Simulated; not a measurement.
# KI: the best doping with electrons

KI (space group Fm3̄m, No. 225); a = 7.066 Å, at 300 K. The bands were computed in Quantum ESPRESSO with LDA on 14 × 14 × 14 k-points. The curves assume rigid bands and one relaxation time τ for all carriers.

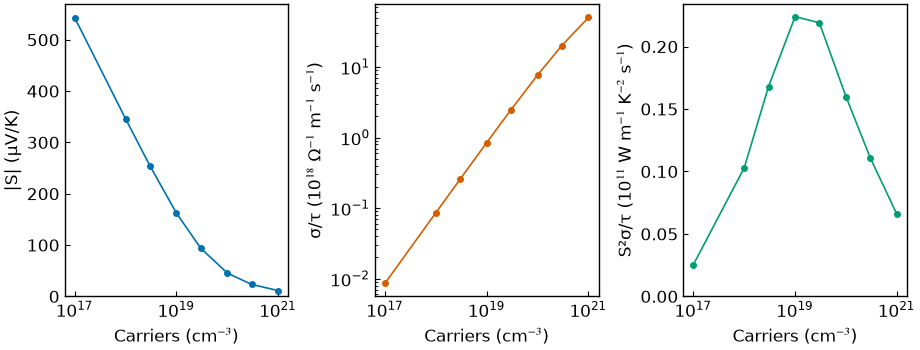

More electrons conduct better but lower |S|; S²σ weighs the two. Of the dopings shown, 10¹⁹ cm⁻³ gives the largest S²σ/τ, 2.24 × 10¹⁰ W m⁻¹ K⁻² s⁻¹, with |S| = 162 µV/K. To turn this into a power factor one needs τ, which these bands don't give: with τ = 10 fs it would be 2.2 µW cm⁻¹ K⁻². Whether the crystal can be doped that far is another question. The runs have no spin–orbit coupling.

Wall times in the study that this comes from, which may hold more runs than are used here (LDA, KI, 2 atoms), on shared hosts:

| program | run | k-mesh | cutoff | dense mesh | hardware | runs | wall time |
| --- | --- | --- | --- | --- | --- | --- | --- |
| Quantum ESPRESSO's pw.x | SCF | 4×4×4 | 72 Ry | – | 8 MPI ranks of Intel Xeon 6975P-C (Granite Rapids) | 7 | 2.3 to 3.9 s each |
| Quantum ESPRESSO's pw.x | SCF | 6×6×6 | 72 Ry | – | 8 MPI ranks of Intel Xeon 6975P-C (Granite Rapids) | 1 | 4.1 s |
| Quantum ESPRESSO's pw.x | states at fixed density | 16×16×16 | 72 Ry | 16×16×16 | 8 MPI ranks of Intel Xeon 6975P-C (Granite Rapids) | 1 | 25 s |
| Quantum ESPRESSO's pw.x | bands at fixed density | – | 72 Ry | – | 8 MPI ranks of Intel Xeon 6975P-C (Granite Rapids) | 7 | 1.9 to 16 s each |
| Quantum ESPRESSO's ph.x | phonons by linear response | 6×6×6 | 72 Ry | – | 8 MPI ranks of Intel Xeon 6975P-C (Granite Rapids) | 1 | 41 s |
| Quantum ESPRESSO's dynmat.x | zone-centre modes, IR and Raman | 6×6×6 | 72 Ry | – | 1 thread of Intel Xeon 6975P-C (Granite Rapids) | 2 | 0.65 to 0.71 s each |
| Quantum ESPRESSO's pw.x | SCF | 6×6×6 | 40 Ry | – | 8 MPI ranks of Intel Xeon 6975P-C (Granite Rapids) | 1 | 3.7 s |
| Quantum ESPRESSO's pw.x | states at fixed density | 14×14×14 | 40 Ry | 14×14×14 | 8 MPI ranks of Intel Xeon 6975P-C (Granite Rapids) | 1 | 12 s |
| Quantum ESPRESSO's pw.x | bands at fixed density | – | 40 Ry | – | 8 MPI ranks of Intel Xeon 6975P-C (Granite Rapids) | 1 | 8.8 s |

Each time is that of one step. Some steps read the files of earlier runs, which need not all be listed here.

[This study's Quantum ESPRESSO runs used version 7.5.]
